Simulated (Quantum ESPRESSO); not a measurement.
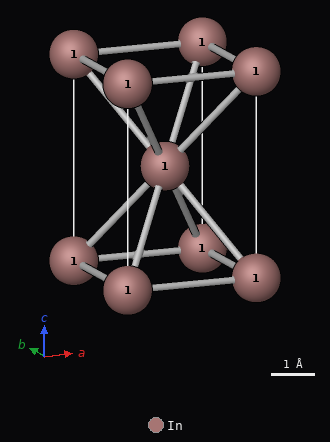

Fig. 1: The input geometry (ball-and-stick view of the cell 2 times as large as that of the calculation, set on its symmetry axes, seen slightly off an axis; atoms are numbered from 1 in the order of the input). An atom can appear more than once, as a periodic image. Near neighbours in the periodic cell (some may lie outside the picture): In has 12 In at 3.25 to 3.38 Å.

## Relaxation of cell and atoms, with input and output: In

In (I4/mmm, 1 atom in the cell), computed with Kohn-Sham DFT of a periodic cell, PBEsol with D3(BJ), GBRV 1.5 PBEsol, no spin polarisation (Quantum ESPRESSO 7.5).

The structure derives from an entry of the Crystallography Open Database.

Input file
```
&CONTROL
  calculation = 'vc-relax'
  prefix = 'pwscf'
  outdir = './tmp'
  pseudo_dir = './pseudo'
  tprnfor = .true.
  tstress = .true.
  disk_io = 'low'
  nstep = 40
  forc_conv_thr = 0.0004
  etot_conv_thr = 1d-05
/
&SYSTEM
  ibrav = 0
  nat = 1
  ntyp = 1
  ecutwfc = 56
  ecutrho = 448
  nbnd = 12
  occupations = 'smearing'
  smearing = 'fd'
  degauss = 0.00367493
  vdw_corr = 'grimme-d3'
  dftd3_version = 4
/
&ELECTRONS
  conv_thr = 2d-10
  electron_maxstep = 120
  mixing_beta = 0.5
/
&IONS
  ion_dynamics = 'bfgs'
/
&CELL
  cell_dynamics = 'bfgs'
  press = 0
  press_conv_thr = 0.3
/
ATOMIC_SPECIES
In   114.8180 in_pbesol_v1.4.uspp.F.UPF
CELL_PARAMETERS angstrom
  -1.6254700000    1.6254700000    2.4737000000
   1.6254700000   -1.6254700000    2.4737000000
   1.6254700000    1.6254700000   -2.4737000000
ATOMIC_POSITIONS crystal
In     0.0000000000    0.0000000000    0.0000000000
K_POINTS automatic
11 11 11 0 0 0
```

Launched with:
```bash
OMP_NUM_THREADS=1 mpirun -n 2 pw.x -nk 2 -in pw.in > pw.out
```

Output
```
This program is part of the open-source Quantum ESPRESSO suite
     for quantum simulation of materials; please cite
         "P. Giannozzi et al., J. Phys.:Condens. Matter 21 395502 (2009);
         "P. Giannozzi et al., J. Phys.:Condens. Matter 29 465901 (2017);
         "P. Giannozzi et al., J. Chem. Phys. 152 154105 (2020);
          URL
     in publications or presentations arising from this work. More details at

     Message from routine setup:
     using ibrav=0 with symmetry is DISCOURAGED, use correct ibrav instead

     K-points division:     npool     =       2
     Subspace diagonalization in iterative solution of the eigenvalue problem:
     a serial algorithm will be used

     G-vector sticks info
     --------------------
     sticks:   dense  smooth     PW     G-vecs:    dense   smooth      PW
     Sum        1459     723    231                28295     9971    1873

     Using Slab Decomposition

     bravais-lattice index     =            0
     lattice parameter (alat)  =       6.3814  a.u.
     unit-cell volume          =     176.4256 (a.u.)^3
     number of atoms/cell      =            1
     number of atomic types    =            1
     number of electrons       =        13.00
     number of Kohn-Sham states=           12
     kinetic-energy cutoff     =      56.0000  Ry
     charge density cutoff     =     448.0000  Ry
     scf convergence threshold =      2.0E-10
     mixing beta               =       0.5000
     number of iterations used =            8  plain     mixing
     energy convergence thresh.=      1.0E-05
     force convergence thresh. =      4.0E-04
     press convergence thresh. =      3.0E-01
     Exchange-correlation= SLA  PW   PSX  PSC
                           (   1   4  10   8   0   0   0)
     nstep                     =           40

     celldm(1)=   6.381428  celldm(2)=   0.000000  celldm(3)=   0.000000
     celldm(4)=   0.000000  celldm(5)=   0.000000  celldm(6)=   0.000000

     crystal axes: (cart. coord. in units of alat)
               a(1) = (  -0.481349   0.481349   0.732534 )
               a(2) = (   0.481349  -0.481349   0.732534 )
               a(3) = (   0.481349   0.481349  -0.732534 )

     reciprocal axes: (cart. coord. in units 2 pi/alat)
               b(1) = (  0.000000  1.038748  0.682562 )
               b(2) = (  1.038748  0.000000  0.682562 )
               b(3) = (  1.038748  1.038748  0.000000 )

     PseudoPot. # 1 for In read from file:
     in_pbesol_v1.4.uspp.F.UPF
     Pseudo is Ultrasoft + core correction, Zval = 13.0
     Generated by new atomic code, or converted to UPF format
     Using radial grid of  889 points,  6 beta functions with:
                l(1) =   0
                l(2) =   0
                l(3) =   1
                l(4) =   1
                l(5) =   2
                l(6) =   2
     Q(r) pseudized with  6 coefficients,  rinner =    1.400   1.400   1.400
                                                       1.400   1.400

     atomic species   valence    mass     pseudopotential
     In               13.00   114.81800     In( 1.00)

     16 Sym. Ops., with inversion, found

   Cartesian axes

     site n.     atom                  positions (alat units)
         1        In     tau(   1) = (   0.0000000   0.0000000   0.0000000  )

     --------------------------------------------
     DFT-D3 Dispersion Correction (3-body terms):
     --------------------------------------------
       Reference C6 values for interpolation:

         atom   Coordination number   C6
         In         0.000          1515.48
         In         0.963          1357.98
         In         1.938           855.83
         In         2.935           621.66

       Values used:

         atom   Coordination number  R0_AB[au]  C6      C8
         In         7.236            4.027    621.66  91928.85

         Molecular C6 ( Ry / a.u.^6 ) =       621.66

     number of k points=   126  Fermi-Dirac smearing, width (Ry)=  0.0037

     Number of k-points >= 100: set verbosity='high' to print them.

     Dense  grid:    28295 G-vectors     FFT dimensions: (  45,  45,  45)

     Smooth grid:     9971 G-vectors     FFT dimensions: (  32,  32,  32)

     Initial potential from superposition of free atoms

     starting charge      11.5000, renormalised to      13.0000
     Starting wfcs are    9 randomized atomic wfcs +    3 random wfcs

     Self-consistent Calculation

     iteration #  1     ecut=    56.00 Ry     beta= 0.50
     Davidson diagonalization with overlap
     ethr =  1.00E-02,  avg # of iterations =  5.9

     total energy              =    -131.74622510 Ry
     estimated scf accuracy    <       4.33315797 Ry

     iteration #  2     ecut=    56.00 Ry     beta= 0.50
     Davidson diagonalization with overlap
     ethr =  1.00E-02,  avg # of iterations =  2.2

     total energy              =    -133.18071497 Ry
     estimated scf accuracy    <       0.23733292 Ry

     iteration #  3     ecut=    56.00 Ry     beta= 0.50
     Davidson diagonalization with overlap
     ethr =  1.83E-03,  avg # of iterations =  2.1

     total energy              =    -133.21037442 Ry
     estimated scf accuracy    <       0.00915439 Ry

     iteration #  4     ecut=    56.00 Ry     beta= 0.50
     Davidson diagonalization with overlap
     ethr =  7.04E-05,  avg # of iterations =  4.8

     total energy              =    -133.21255929 Ry
     estimated scf accuracy    <       0.00131865 Ry

     iteration #  5     ecut=    56.00 Ry     beta= 0.50
     Davidson diagonalization with overlap
     ethr =  1.01E-05,  avg # of iterations =  6.4

     total energy              =    -133.21289645 Ry
     estimated scf accuracy    <       0.00000412 Ry

     iteration #  6     ecut=    56.00 Ry     beta= 0.50
     Davidson diagonalization with overlap
     ethr =  3.17E-08,  avg # of iterations =  2.8

     total energy              =    -133.21289824 Ry
     estimated scf accuracy    <       0.00000107 Ry

     iteration #  7     ecut=    56.00 Ry     beta= 0.50
     Davidson diagonalization with overlap
     ethr =  8.26E-09,  avg # of iterations =  2.0

     total energy              =    -133.21289855 Ry
     estimated scf accuracy    <       0.00000003 Ry

     iteration #  8     ecut=    56.00 Ry     beta= 0.50
     Davidson diagonalization with overlap
     ethr =  2.49E-10,  avg # of iterations =  2.1

     total energy              =    -133.21289855 Ry
     estimated scf accuracy    <          9.2E-10 Ry

     iteration #  9     ecut=    56.00 Ry     beta= 0.50
     Davidson diagonalization with overlap
     ethr =  7.07E-12,  avg # of iterations =  2.9

     End of self-consistent calculation

     Number of k-points >= 100: set verbosity='high' to print the bands.

     the Fermi energy is    10.1138 ev

!    total energy              =    -133.21289855 Ry
     estimated scf accuracy    <          8.6E-12 Ry
     smearing contrib. (-TS)   =      -0.00028978 Ry
     internal energy E=F+TS    =    -133.21260877 Ry

     The total energy is F=E-TS. E is the sum of the following terms:
     one-electron contribution =     -39.39068456 Ry
     hartree contribution      =      30.59636902 Ry
     xc contribution           =     -37.37309757 Ry
     ewald contribution        =     -87.01998026 Ry
     DFT-D3 Dispersion         =      -0.02521541 Ry

     convergence has been achieved in   9 iterations

     Forces acting on atoms (cartesian axes, Ry/au):

     atom    1 type  1   force =     0.00000000    0.00000000    0.00000000

     Total force =     0.000000     Total SCF correction =     0.000000

     Computing stress (Cartesian axis) and pressure

          total   stress  (Ry/bohr**3)                   (kbar)     P=      -31.97
  -0.00020850  -0.00000000  -0.00000000          -30.67       -0.00       -0.00
   0.00000000  -0.00020850  -0.00000000            0.00      -30.67       -0.00
   0.00000000  -0.00000000  -0.00023491            0.00       -0.00      -34.56

     BFGS Geometry Optimization
     Energy error            =      6.4E-04 Ry
     Gradient error          =      0.0E+00 Ry/Bohr
     Cell gradient error     =      3.5E+01 kbar

     number of scf cycles    =   1
     number of bfgs steps    =   0

     enthalpy           new  =    -133.2128985545 Ry

     new trust radius        =       0.0156006771 bohr
     new conv_thr            =       0.0000000002 Ry

     new unit-cell volume =    173.56578 a.u.^3 (    25.71980 Ang^3 )
     density =      7.41296 g/cm^3

CELL_PARAMETERS (angstrom)
  -1.616997066   1.616997066   2.459172874
   1.616997066  -1.616997066   2.459172874
   1.616997066   1.616997066  -2.459172874

ATOMIC_POSITIONS (crystal)
In               0.0000000000        0.0000000000        0.0000000000

     NEW-OLD atomic charge density approx. for the potential
     New effective cutoffs (rho, wfc):  453.05   56.66

     Self-consistent Calculation

     iteration #  1     ecut=    56.00 Ry     beta= 0.50
     Davidson diagonalization with overlap
     ethr =  1.00E-06,  avg # of iterations =  4.5

     Threshold (ethr) on eigenvalues was too large:
     Diagonalizing with lowered threshold

     Davidson diagonalization with overlap
     ethr =  5.10E-08,  avg # of iterations =  1.2

     total energy              =    -133.21347209 Ry
     estimated scf accuracy    <       0.00000674 Ry

[... 58 further cycles ...]
     iteration #  1     ecut=    56.00 Ry     beta= 0.50
     Davidson diagonalization with overlap
     c_bands:  1 eigenvalues not converged
     c_bands:  1 eigenvalues not converged
     c_bands:  1 eigenvalues not converged
     c_bands:  1 eigenvalues not converged
     c_bands:  1 eigenvalues not converged
     c_bands:  1 eigenvalues not converged
     c_bands:  1 eigenvalues not converged
     c_bands:  1 eigenvalues not converged
     c_bands:  1 eigenvalues not converged
     c_bands:  1 eigenvalues not converged
     ethr =  1.00E-06,  avg # of iterations = 15.7

     total energy              =    -131.80008657 Ry
     estimated scf accuracy    <       4.21203514 Ry

     iteration #  2     ecut=    56.00 Ry     beta= 0.50
     Davidson diagonalization with overlap
     ethr =  1.00E-02,  avg # of iterations =  2.2

     total energy              =    -133.18409347 Ry
     estimated scf accuracy    <       0.22171072 Ry

     iteration #  3     ecut=    56.00 Ry     beta= 0.50
     Davidson diagonalization with overlap
     ethr =  1.71E-03,  avg # of iterations =  2.2

     total energy              =    -133.21193339 Ry
     estimated scf accuracy    <       0.00862758 Ry

     iteration #  4     ecut=    56.00 Ry     beta= 0.50
     Davidson diagonalization with overlap
     ethr =  6.64E-05,  avg # of iterations =  4.7

     total energy              =    -133.21395764 Ry
     estimated scf accuracy    <       0.00126289 Ry

     iteration #  5     ecut=    56.00 Ry     beta= 0.50
     Davidson diagonalization with overlap
     ethr =  9.71E-06,  avg # of iterations =  5.0

     total energy              =    -133.21426381 Ry
     estimated scf accuracy    <       0.00000174 Ry

     iteration #  6     ecut=    56.00 Ry     beta= 0.50
     Davidson diagonalization with overlap
     ethr =  1.34E-08,  avg # of iterations =  3.2

     total energy              =    -133.21426479 Ry
     estimated scf accuracy    <       0.00000016 Ry

     iteration #  7     ecut=    56.00 Ry     beta= 0.50
     Davidson diagonalization with overlap
     ethr =  1.27E-09,  avg # of iterations =  2.0

     total energy              =    -133.21426482 Ry
     estimated scf accuracy    <       0.00000001 Ry

     iteration #  8     ecut=    56.00 Ry     beta= 0.50
     Davidson diagonalization with overlap
     ethr =  7.90E-11,  avg # of iterations =  2.1

     total energy              =    -133.21426482 Ry
     estimated scf accuracy    <          4.1E-10 Ry

     iteration #  9     ecut=    56.00 Ry     beta= 0.50
     Davidson diagonalization with overlap
     ethr =  3.12E-12,  avg # of iterations =  2.4

     total energy              =    -133.21426482 Ry
     estimated scf accuracy    <          2.8E-12 Ry

     iteration # 10     ecut=    56.00 Ry     beta= 0.50
     Davidson diagonalization with overlap
     ethr =  1.00E-13,  avg # of iterations =  2.5

     End of self-consistent calculation

     Number of k-points >= 100: set verbosity='high' to print the bands.

     the Fermi energy is    11.3302 ev

!    total energy              =    -133.21426482 Ry
     estimated scf accuracy    <          5.0E-14 Ry
     smearing contrib. (-TS)   =      -0.00032534 Ry
     internal energy E=F+TS    =    -133.21393949 Ry

     The total energy is F=E-TS. E is the sum of the following terms:
     one-electron contribution =     -35.51739567 Ry
     hartree contribution      =      29.22086237 Ry
     xc contribution           =     -37.41559759 Ry
     ewald contribution        =     -89.47443934 Ry
     DFT-D3 Dispersion         =      -0.02736925 Ry

     convergence has been achieved in  10 iterations

     Forces acting on atoms (cartesian axes, Ry/au):

     atom    1 type  1   force =     0.00000000    0.00000000    0.00000000

     Total force =     0.000000     Total SCF correction =     0.000000

     Computing stress (Cartesian axis) and pressure

          total   stress  (Ry/bohr**3)                   (kbar)     P=        5.22
   0.00002885   0.00000000   0.00000000            4.24        0.00        0.00
   0.00000000   0.00002885  -0.00000000            0.00        4.24       -0.00
   0.00000000  -0.00000000   0.00004871            0.00       -0.00        7.17

=------------------------------------------------------------------------------=
   JOB DONE.
=------------------------------------------------------------------------------=
```

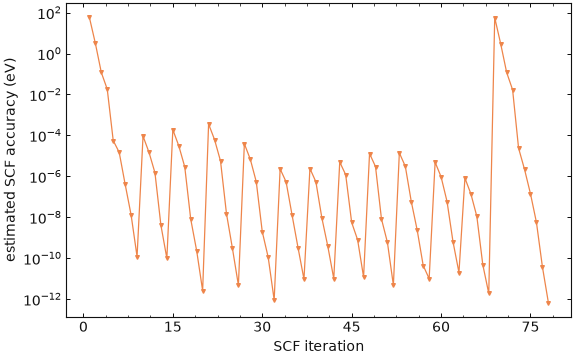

Fig. 2: Convergence of the self-consistent field: estimated SCF accuracy against the iteration. The field takes 78 iterations in all.

Results in brief

```json
{"quantity": "outcome", "value": "converged"}
{"quantity": "space group (tolerance 0.01 Å)", "value": "I4/mmm (139)"}
{"quantity": "electrons treated", "value": "13"}
{"quantity": "free energy", "value": "−1812.4724 eV"}
{"quantity": "Fermi energy", "value": "11.330 eV"}
{"quantity": "gap on the k-point mesh", "value": "none (metallic)"}
{"quantity": "pressure", "value": "0.52 GPa"}
{"quantity": "final volume", "value": "24.06 Å³"}
{"quantity": "largest force (length of the vector) at the end", "value": "under 0.001 eV/Å"}
{"quantity": "final cell", "value": "a = 3.261 Å, b = 3.261 Å, c = 3.261 Å, α = 121.19°, β = 121.19°, γ = 87.96°"}
{"quantity": "hardware", "value": "2 threads of Arm Neoverse V2, 24 GiB of memory available, shared host"}
{"quantity": "wall time", "value": "1.7 min (CPU time 3.4 min)"}
{"quantity": "peak memory", "value": "0.24 GiB"}
```
